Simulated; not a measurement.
# SnP (Fm-3m): phonons and vibrational spectra, part 2 of 2

How does SnP (Fm-3m) vibrate, and is this structure a minimum?

DFT PBEsol, scalar-relativistic, plane waves, PAW; PAW set soft_1.

So far. Step 3 (Relaxing to small forces for the phonons): The forces vanish by symmetry and the pressure is -0.002 GPa, within the tolerances set. The cell now holds 20.95 Å³/atom. The relaxed cell has a = 5.513 Å (conventional setting).

### 4. Modes at Γ

The zone centre comes first: it holds the modes that light can see, as far as symmetry allows. No field response is asked, since the mesh shows no gap.

Input file input.yaml:

```yaml
crystal:
  lattice:
    - [0.0, 2.7566101466, 2.7566101466]
    - [2.7566101466, 0.0, 2.7566101466]
    - [2.7566101466, 2.7566101466, 0.0]
  atoms:
    - { symbol: Sn, position: [0.5, 0.5, 0.5] }
    - { symbol: P, position: [0.0, 0.0, 0.0] }
kpoints:
  mp_grid: { grid: [16, 16, 16] }
hamiltonian:
  xc: pbesol
  pseudopotentials: { kind: paw, paw: { folder: soft_1 }, xc_functional: pbe }
scf:
  occupations: { method: methfessel_paxton, width: 0.2 }
output:
  eigenvalues: true
phonons:
  method: dfpt
```

The run is started by

```console
> dft run input.yaml --threads 4 --pin off --max-ram 10240MiB --backend cpu --events-out ev --progress --plain --runs-dir out
```

Numbers of over 12 decimals in the logs are rounded to 6 here.

The log of the run:

```text
[...]
Crystal: 2 atoms, lattice volume = 41.894 Å³
Basis set: ecut = 420 eV, 869 PW (Γ), exchange–correlation on 54×54×54 points (8 copies of the dense FFT grid, shifted against one another)
Bands: 14, of which v1, the nominal top of the filled ones, is band 10 counted from 1 (9 counted from 0)
Symmetry: 48 space group operations
k-points: 349 of 4096 (irreducible under 8 space group operations, time reversal used)
[...]
SCF iter   1: F=—  HF=-6690.118778 eV  |F-HF|=—  |Δ(HF+E_count)|=         —  Δρ=2.39e-2  dr2=3.63e-1  ethr=3.10e-3  ⟨swp⟩=5.9  Hψ=30755  notcnv=0
[...]
SCF iter   9: F=-6690.019518 eV  HF=-6690.019518 eV  |F-HF|=0.00e0  |Δ(HF+E_count)|=  1.66e-10  S|Δr|=    0.00e0  Δρ=1.08e-7  dr2=5.31e-12  ethr=1.00e-12  ⟨swp⟩=7.0  Hψ=31485  notcnv=0
SCF 1 converged in 9 iterations: F = -6690.019518 eV  dr2 = 5.31e-12
[...]
DFPT response loops at Γ: preconditioner auto → Kerker (q_TF=auto, 2.391 Å⁻¹) (partly filled bands, converged f_vac=0.000); β = 1.00, the filter's whole step (`scf.mixing.beta` (0.50) is not read by the response loops under this deck's `scf.mixing.preconditioner`; to damp them name `kerker` or `kerker_dos`, under which they read `scf.mixing.beta`, and type it under 1.00, their step now; both keys bind the ground state too); Broyden in place of MSR1
SCF converged after 9 iterations
[...]
Free energy (F): -6690.019518 eV
[...]
Internal energy: -6690.019373 eV  (E = F + TS)
E sigma→0 (E₀):  -6690.019482 eV
Entropy (-TS):   -0.000145 eV (-0.073 meV/atom)
Fermi energy:    10.565008 eV
[...]
--- Band table (eV; the first three rows and the last of 349) ---
  k-point 0: bands = [... 6 lower, 8.9695, 9.2574, 9.2574, 9.2574, 16.2548, 16.2548, 16.2548, 16.6643]
  k-point 1: bands = [... 6 lower, 8.0873, 9.2611, 9.2611, 10.0389, 15.8072, 16.0277, 16.0277, 16.5381]
  k-point 2: bands = [... 6 lower, 7.0202, 9.2751, 9.2751, 10.7911, 15.1868, 15.2402, 15.2402, 16.7783]
  k-point 348: bands = [... 6 lower, 3.3847, 5.3347, 5.3347, 11.4276, 13.0458, 16.1900, 16.1900, 19.9712]
--- Phonons (Γ-DFPT): 2 representative perturbations + reference, on 349 of 4096 k-points (Σ response iterations 5) ---
  k mesh reduced under 8 symmetry operations, with k and −k counted as one. Each operation leaves every solved perturbation unchanged. A smaller set is not used because it would not reduce the number of displacements times k-points to solve
  ASR residual: 7.218e-5 → 0.000e0 eV/Å²; symmetrization residual: 2.807e-6 eV/Å²
  ASR residual per site (eV/Å²): 7.22e-5 6.04e-5
  Γ frequencies (cm⁻¹): 0.00 0.00 0.00 140.98 140.98 140.98
  non-analytic LO–TO correction: not included (Born effective charges unavailable; polar crystals: no LO–TO splitting at Γ)
```

Wall time 15 s (4 threads of Arm Neoverse V1, shared host); peak memory 0.82 GiB; 56 s of CPU time.

The column dr2 measures how far the density is from self-consistency, as an energy; F and HF (Harris–Foulkes) agree once it is small.

Numbers from this step:

```
sum-rule residual before enforcement                    : 7.22e-5 eV/Å²
point group                                             : m-3m
highest optical mode at the zone centre (no LO-TO term) : 141.0 cm⁻¹
lowest optical zone-centre mode                         : 141.0 cm⁻¹
```

Patterns of degenerate modes are one choice out of their space. Modes at Γ, with each element's share of the kinetic energy:

| mode | frequency (cm⁻¹) | symmetry | Sn % | P % |
| --- | --- | --- | --- | --- |
| 1 | 0.0 | acoustic | 79 | 21 |
| 2 | 0.0 | acoustic | 79 | 21 |
| 3 | 0.0 | acoustic | 79 | 21 |
| 4 | 141.0 | T1u | 21 | 79 |
| 5 | 141.0 | T1u | 21 | 79 |
| 6 | 141.0 | T1u | 21 | 79 |

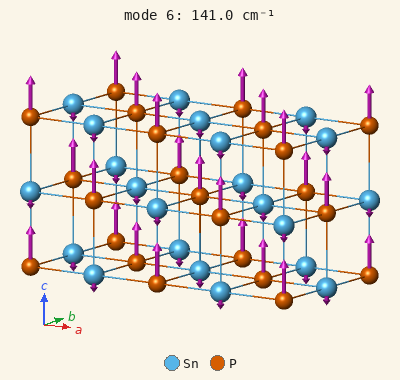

Displacement patterns of mode 6 at Γ; arrows are exaggerated. 2×1×1 conventional cells are drawn. Some periodic images of atoms are drawn too.

Before it was imposed, the acoustic sum rule was missed by 7.2e-5 eV/Å². Small misses are needed for a sound result but don't prove that mesh and cutoff are converged. The lowest optical mode is real, 141 cm⁻¹.

### 5. The dispersion

Stability and thermal properties need the whole zone. Linear response on a 4×4×4 q mesh gives force constants as far as a supercell of that size would.

Changes to input.yaml since step 4:

```diff
@@ -19 +19,8 @@
   method: dfpt
+  qmesh: [4, 4, 4]
+  temperatures: { t_max: 1000, t_step: 50 }
+  qpath:
+    path:
+      - [[0.0, 0.0, 0.0], [0.5, 0.0, 0.5], [0.625, 0.25, 0.625]]
+      - [[0.375, 0.375, 0.75], [0.0, 0.0, 0.0], [0.5, 0.5, 0.5], [0.5, 0.25, 0.75], [0.5, 0.0, 0.5]]
+    npoints: 10
```

The log of the run:

```text
[...]
Crystal: 2 atoms, lattice volume = 41.894 Å³
Basis set: ecut = 420 eV, 869 PW (Γ), exchange–correlation on 54×54×54 points (8 copies of the dense FFT grid, shifted against one another)
Bands: 14, of which v1, the nominal top of the filled ones, is band 10 counted from 1 (9 counted from 0)
Symmetry: 48 space group operations
k-points: 145 of 4096
[...]
SCF iter   1: F=—  HF=-6690.118779 eV  |F-HF|=—  |Δ(HF+E_count)|=         —  Δρ=2.39e-2  dr2=3.63e-1  ethr=3.10e-3  ⟨swp⟩=5.9  Hψ=12695  notcnv=0
[...]
SCF iter   9: F=-6690.019518 eV  HF=-6690.019518 eV  |F-HF|=6.37e-12  |Δ(HF+E_count)|=  1.26e-10  S|Δr|=    0.00e0  Δρ=1.15e-7  dr2=6.42e-12  ethr=1.00e-12  ⟨swp⟩=7.2  Hψ=13112  notcnv=0
SCF 1 converged in 9 iterations: F = -6690.019518 eV  dr2 = 6.42e-12
[...]
phonons: the bands overlap, so this run is a metal and interpolates without the dipole-dipole term. If the crystal is really an insulator or semiconductor, its LO-TO splitting is missing
NSCF: frozen V_eff on 145 k-points
[...]
DFPT response loops at q = (0, 0, 0) (fractional): preconditioner auto → Kerker (q_TF=auto, 2.391 Å⁻¹) (partly filled bands, converged f_vac=0.000); β = 1.00, the filter's whole step (`scf.mixing.beta` (0.50) is not read by the response loops under this deck's `scf.mixing.preconditioner`; to damp them name `kerker` or `kerker_dos`, under which they read `scf.mixing.beta`, and type it under 1.00, their step now; both keys bind the ground state too); Broyden in place of MSR1
[...]
SCF converged after 9 iterations
[...]
Free energy (F): -6690.019518 eV
[...]
Internal energy: -6690.019373 eV  (E = F + TS)
E sigma→0 (E₀):  -6690.019482 eV
Entropy (-TS):   -0.000145 eV (-0.073 meV/atom)
Fermi energy:    10.565008 eV
[...]
--- Band table (eV; the first three rows and the last of 145) ---
  k-point 0: bands = [... 6 lower, 8.9695, 9.2574, 9.2574, 9.2574, 16.2548, 16.2548, 16.2548, 16.6643]
  k-point 1: bands = [... 6 lower, 8.0873, 9.2611, 9.2611, 10.0389, 15.8072, 16.0277, 16.0277, 16.5381]
  k-point 2: bands = [... 6 lower, 7.0202, 9.2751, 9.2751, 10.7911, 15.1868, 15.2402, 15.2402, 16.7783]
  k-point 144: bands = [... 6 lower, 3.3847, 5.3347, 5.3347, 11.4276, 13.0458, 16.1900, 16.1900, 19.9712]
--- Phonons (Γ-DFPT): 2 representative perturbations + reference (Σ response iterations 5) ---
  ASR residual: 6.770e-5 → 0.000e0 eV/Å²; symmetrization residual: 4.300e-7 eV/Å²
  ASR residual per site (eV/Å²): 6.77e-5 6.23e-5
  Γ frequencies (cm⁻¹): 0.00 0.00 0.00 140.98 140.98 140.98
--- Phonons (arbitrary-q DFPT): 8 irreducible q on the 4×4×4 mesh ---
  q = [0.0000, 0.0000, 0.0000] (star 1, of the zone-centre solve; hermiticity 4.79e-7, symmetrization 2.37e-12): -0.00 -0.00 0.00 140.98 140.98 140.98
  q = [0.0000, 0.0000, 0.2500] (star 8, 2 solved perturbations on 2176 of 4096 k-point pairs; hermiticity 8.36e-7, symmetrization 2.81e-12): 76.89 76.89 113.01 174.35 181.87 181.87
[...]
q = [0.0000, 0.2500, 0.2500] (star 6, 4 solved perturbations in 3616 linear systems a pass and spin channel, the states on 1160 of 4096 k-point pairs; hermiticity 8.38e-7, symmetrization 4.03e-13): 53.45 53.45 122.41 161.90 161.90 245.35
[...]
sum rule: each row above includes the acoustic sum rule's correction from the zone centre's row sums; it moved no ω² by more than (0.74 cm⁻¹)²
  mesh force constants: q→R imaginary residual 3.66e-18; ASR residual 6.770e-5 → 0.000e0 eV/Å²; symmetrization residual 4.441e-15 eV/Å²
  interpolated dispersion: 62 rows × 6 modes
  density of states and harmonic sums: on the 20×20×20 q-mesh, interpolated from the force constants of a 4×4×4 supercell (no non-analytic term)
  largest difference from the sums on the solved wave vectors: F 1.25e-2 eV, S 1.65e-5 and C_V 4.01e-6 eV/K
  zero-point energy: 0.057442 eV/cell   skipped modes (ω ≤ 0): 3   left out of the sums: 6.25e-5 of the cell's modes: C_V's classical limit lies that fraction below 3 k_B per atom; for a crystal, a wire or a layer, F and S can be off by more, and a phonons.interpolated_qmesh denser along its periods is the remedy for the sampling
```

It took 8.9 min on 4 threads; peak memory 5.2 GiB.

Numbers from this step:

| Quantity | Value |
| --- | --- |
| sum-rule residual before enforcement | 6.77e-5 eV/Å² |
| lowest frequency on the path | 0 cm⁻¹ |
| highest frequency on the path or at a solved wavevector | 254.5 cm⁻¹ |
| mean frequency | 154.5 cm⁻¹ |
| Debye temperature (second moment) | 310 K |
| logarithmic mean frequency | 140 cm⁻¹ |
| lowest mode on the q mesh (acoustic modes at Γ apart) | 53.45 cm⁻¹ |
| zero-point energy per atom | 28.72 meV |
| heat capacity at 300 K | 23.67 J/(mol atoms K) |
| vibrational entropy at 300 K | 35.53 J/(mol atoms K) |

Frequencies (cm⁻¹) solved at each irreducible wavevector; negative means imaginary. Frequencies by wavevector, by row:

| q in reciprocal lattice units | star | mode 1 | mode 2 | mode 3 | mode 4 | mode 5 | mode 6 |
| --- | --- | --- | --- | --- | --- | --- | --- |
| 0 0 0 | 1 | 0 | 0 | 0 | 141 | 141 | 141 |
| 0 0 0.25 | 8 | 76.9 | 76.9 | 113 | 174.3 | 181.9 | 181.9 |
| 0 0 -0.5 | 4 | 111.3 | 111.3 | 164.2 | 223.2 | 223.2 | 238 |
| 0 0.25 0.25 | 6 | 53.5 | 53.5 | 122.4 | 161.9 | 161.9 | 245.3 |
| 0 0.25 -0.5 | 24 | 87.8 | 94.2 | 122.1 | 213.4 | 215.4 | 231.6 |
| 0 0.25 -0.25 | 12 | 73.3 | 107.2 | 142.1 | 206.3 | 231.8 | 237.5 |
| 0 -0.5 -0.5 | 3 | 61.5 | 61.5 | 87.7 | 189.4 | 189.4 | 252.8 |
| 0.25 -0.5 -0.25 | 6 | 80.2 | 80.2 | 117.1 | 215.1 | 222.9 | 222.9 |

Interpolated from a 4×4×4 q mesh. Phonon branches along the path, in cm⁻¹:

| point | branch 1 | branch 2 | branch 3 | branch 4 | branch 5 | branch 6 |
| --- | --- | --- | --- | --- | --- | --- |
| Γ | 0 | 0 | 0 | 141 | 141 | 141 |
| X | 62 | 62 | 88 | 189 | 189 | 253 |
| U | 80 | 88 | 109 | 216 | 217 | 226 |
| jump to K | 80 | 88 | 109 | 216 | 217 | 226 |
| Γ | 0 | 0 | 0 | 141 | 141 | 141 |
| L | 111 | 111 | 164 | 223 | 223 | 238 |
| W | 80 | 80 | 117 | 215 | 223 | 223 |
| X | 62 | 62 | 88 | 189 | 189 | 253 |

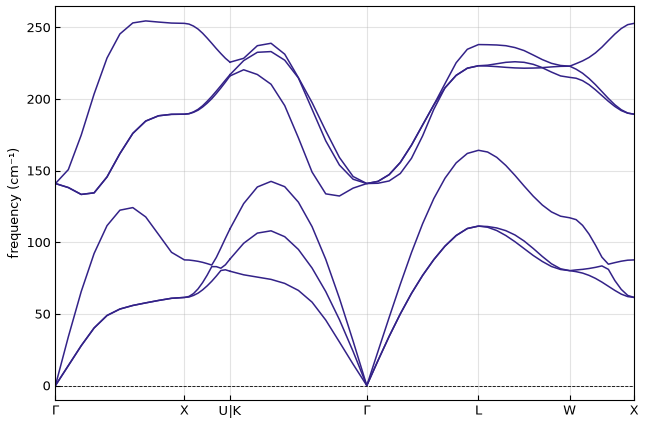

Phonon branches along the path.

Tetrahedra on a 20×20×20 mesh, mean over bins of 2 cm-1. Interpolated from a 4×4×4 q mesh. Phonon density of states against wavenumber; read off at these points:

| wavenumber (cm⁻¹) | phonon density of states (1/cm⁻¹/cell) |
| --- | --- |
| 10.0 | 8.0e-5 |
| 20.0 | 5.5e-4 |
| 30.0 | 0.00135 |
| 40.0 | 0.00261 |
| 50.0 | 0.00528 |
| 60.0 | 0.0172 |
| 70.0 | 0.0307 |
| 80.0 | 0.0546 |
| 90.0 | 0.0439 |
| 100.0 | 0.0426 |
| 110.0 | 0.0259 |
| 120.0 | 0.0191 |
| 130.0 | 0.0232 |
| 135.0 | 0.0274 |
| 140.0 | 0.0264 |
| 150.0 | 0.0141 |
| 160.0 | 0.00949 |
| 170.0 | 0.00809 |
| 180.0 | 0.0107 |
| 190.0 | 0.0213 |
| 200.0 | 0.0294 |
| 210.0 | 0.0406 |
| 220.0 | 0.0903 |
| 225.0 | 0.0667 |
| 230.0 | 0.0567 |
| 235.0 | 0.0667 |
| 240.0 | 0.0182 |
| 250.0 | 0.00717 |

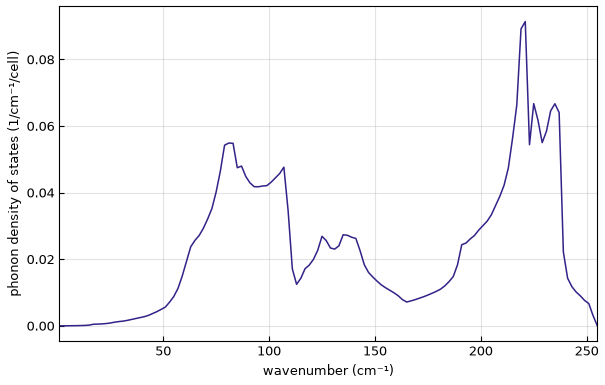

Phonon density of states against wavenumber.

The partial phonon density of states has structure finer than the step of the table below, so its rows give means over 25 cm⁻¹, whole bins alone (the curve runs from -10 to 272 cm⁻¹). Peaks (cm⁻¹: height): P 220.7: 0.0801; Sn 84.0: 0.0517, 92.9: 0.0447, 103.6: 0.0438, 124.9: 0.0254.

Phonopy on the run's constants, 17x17x17 mesh, Gaussian sigma 2.0 cm-1. Interpolated from a 4×4×4 q mesh. The partial phonon density of states by wavenumber; means over each step; values in 1/cm⁻¹/cell:

| wavenumber (cm⁻¹) | P | Sn |
| --- | --- | --- |
| 25 | 2.2e-4 | 8.8e-4 |
| 50 | 9.7e-4 | 0.00696 |
| 75 | 0.00281 | 0.0368 |
| 100 | 0.00138 | 0.0388 |
| 125 | 0.00143 | 0.0205 |
| 150 | 0.00513 | 0.0109 |
| 175 | 0.00882 | 0.00105 |
| 200 | 0.0281 | 0.00198 |
| 225 | 0.0618 | 0.00187 |
| 250 | 0.00940 | 1.8e-4 |

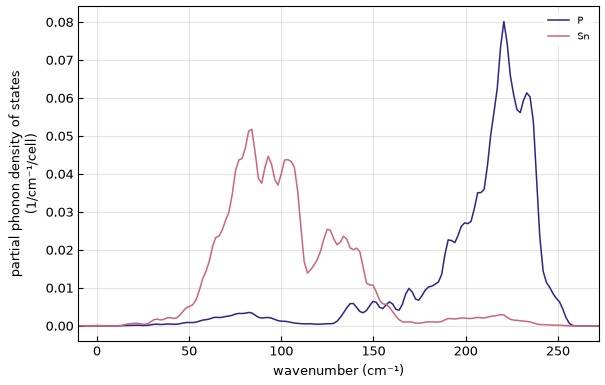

Partial phonon density of states against wavenumber.

Second derivatives of the energy by pair, one row for each kind of neighbour of each atom listed. Each entry sums the pair over the periodic images of the supercell that the q mesh stands for, and in a polar crystal it holds the long-range dipole part too. Force constants by pair, by row:

| atom | neighbour | distance (Å) | third of the trace (eV/Å²) | along the pair's line (eV/Å²) |
| --- | --- | --- | --- | --- |
| Sn1 | itself | 0 | 5.095 | – |
| Sn1 | P | 2.757 | -0.3807 | -1.097 |
| Sn1 | Sn | 3.898 | -0.1008 | -0.6484 |
| Sn1 | P | 4.775 | 0.0093 | 0.0026 |
| Sn1 | Sn | 5.513 | -0.3809 | -0.9566 |
| Sn1 | P | 6.164 | 0.0306 | 0.0645 |
| Sn1 | Sn | 6.752 | 0.002 | -0.0023 |
| P2 | itself | 0 | 5.002 | – |
| P2 | Sn | 2.757 | -0.3807 | -1.097 |
| P2 | P | 3.898 | -0.2067 | -0.359 |
| P2 | Sn | 4.775 | 0.0093 | 0.0026 |
| P2 | P | 5.513 | -0.1781 | -0.4831 |
| P2 | Sn | 6.164 | 0.0306 | 0.0645 |
| P2 | P | 6.752 | -0.0085 | -0.0095 |

Harmonic thermodynamic functions per atom, from the density of states. Interpolated from a 4×4×4 q mesh. Thermodynamic functions, by row:

| T (K) | F_vib (meV/atom) | S (J/mol-atom/K) | C_V (J/mol-atom/K) |
| --- | --- | --- | --- |
| 0 | 28.72 | 0 | 0 |
| 50 | 28.14 | 3.889 | 8.027 |
| 100 | 23.92 | 12.44 | 16.64 |
| 200 | 3.41 | 26.18 | 22.24 |
| 300 | -28.84 | 35.53 | 23.67 |
| 400 | -69.4 | 42.42 | 24.21 |
| 500 | -116.3 | 47.86 | 24.47 |
| 600 | -168.3 | 52.33 | 24.61 |
| 700 | -224.5 | 56.13 | 24.7 |
| 800 | -284.4 | 59.44 | 24.76 |
| 900 | -347.6 | 62.35 | 24.8 |
| 1000 | -413.6 | 64.97 | 24.82 |

Harmonic mean-square displacement, third of the trace. Interpolated from a 4×4×4 q mesh. Mean square displacements, by row:

| T (K) | Sn1 U_eq (Å²) | P2 U_eq (Å²) |
| --- | --- | --- |
| 0 | 0.00154 | 0.00284 |
| 100 | 0.00295 | 0.00366 |
| 300 | 0.00799 | 0.00799 |
| 600 | 0.01581 | 0.01534 |

Symmetry leaves 8 wavevectors to solve. The lowest mode among them, the acoustic zeros apart, lies at q = (0, 0.25, 0.25) and is real, 53.5 cm⁻¹.

### 6. Another isotope

An isotope changes the mass and not the force constants, so no new electronic calculation is needed; the shifts show which modes move this element.

The same force constants with the mass of Sn changed from 118.710 to 123.905 u (phonopy, no LO-TO term). Both lists are sorted by frequency; levels can cross, so a row need not hold one and the same mode. Modes under 3 cm⁻¹ are left out. Isotope shifts, by row:

| q | rank | natural mass (cm⁻¹) | changed mass (cm⁻¹) |
| --- | --- | --- | --- |
| 0 0 0 | 4 | 141 | 140.4 |
| 0 0 0 | 5 | 141 | 140.4 |
| 0 0 0 | 6 | 141 | 140.4 |
| 0 0 0.25 | 1 | 76.89 | 75.4 |
| 0 0 0.25 | 2 | 76.89 | 75.4 |
| 0 0 0.25 | 3 | 113 | 110.9 |
| 0 0 0.25 | 4 | 174.3 | 173.9 |
| 0 0 0.25 | 5 | 181.9 | 181.5 |
| 0 0 0.25 | 6 | 181.9 | 181.5 |
| 0 0 -0.5 | 1 | 111.3 | 109 |
| 0 0 -0.5 | 2 | 111.3 | 109 |
| 0 0 -0.5 | 3 | 164.2 | 160.8 |
| 0 0 -0.5 | 4 | 223.2 | 223.2 |
| 0 0 -0.5 | 5 | 223.2 | 223.2 |
| 0 0 -0.5 | 6 | 238 | 238 |
| 0 0.25 0.25 | 1 | 53.45 | 52.42 |
| 0 0.25 0.25 | 2 | 53.45 | 52.42 |
| 0 0.25 0.25 | 3 | 122.4 | 119.8 |
| 0 0.25 0.25 | 4 | 161.9 | 161.6 |
| 0 0.25 0.25 | 5 | 161.9 | 161.6 |
| 0 0.25 0.25 | 6 | 245.3 | 245.3 |

A mode of this element alone would shift by -2.12 %. The highest zone-centre frequency without the field goes from 141.0 to 140.4 cm⁻¹ (-0.4 %). The product of the frequency ratios over all optical modes at Γ is 0.987; the product rule, (m/m′)^(3k/2) (M′/M)^(3/2) with k = 1 such atoms and M the mass of the cell, gives 0.987.

### 7. Outcome

- space group after relaxation (within 0.01 Å): Fm-3m
- volume per atom: 20.9 Å³
- electronic character: no gap on this mesh
- highest optical mode at the zone centre (no LO-TO term): 141 cm⁻¹
- lowest optical zone-centre mode: 141 cm⁻¹
- lowest mode on the q mesh (acoustic modes at Γ apart): 53.5 cm⁻¹
- highest frequency on the path or at a solved wavevector: 254 cm⁻¹
- zero-point energy per atom: 28.7 meV
- heat capacity at 300 K: 23.7 J/(mol atoms K)
- vibrational entropy at 300 K: 35.5 J/(mol atoms K)
- Debye temperature (second moment): 310 K
- imaginary modes on the 4×4×4 q mesh: none

In words: The structure is a minimum as far as tested: no mode is imaginary at the 8 irreducible wavevectors of the 4×4×4 mesh, and the softest away from the acoustic zeros lies at 53 cm⁻¹. The optical modes at Γ form one degenerate level at 141 cm⁻¹. The highest mode in this list at Γ, 141.0 cm⁻¹, is mostly motion of P (79 % of the kinetic energy). With no gap, or one that is small against the smearing, the frequencies hang on the k mesh and the smearing, most of all near Kohn anomalies. The phonon runs are without spin polarisation, although the cell has an odd electron count. Spin-orbit coupling is left out, which can matter for the heavy elements here. The PAW files were made for PBE and serve the other functionals too. These are harmonic frequencies at zero temperature: anharmonic shifts, linewidths and thermal expansion are left out.

[Logs are printed without paths, hosts, clocks, repeated set-up lines and the standing remarks that a program may print on its own settings, such as how far it seeks lower states.]

[Hosts, paths, dates, database ids (printed as entryN), source tags and the programs' standing remarks are cut or masked in the printed files.]
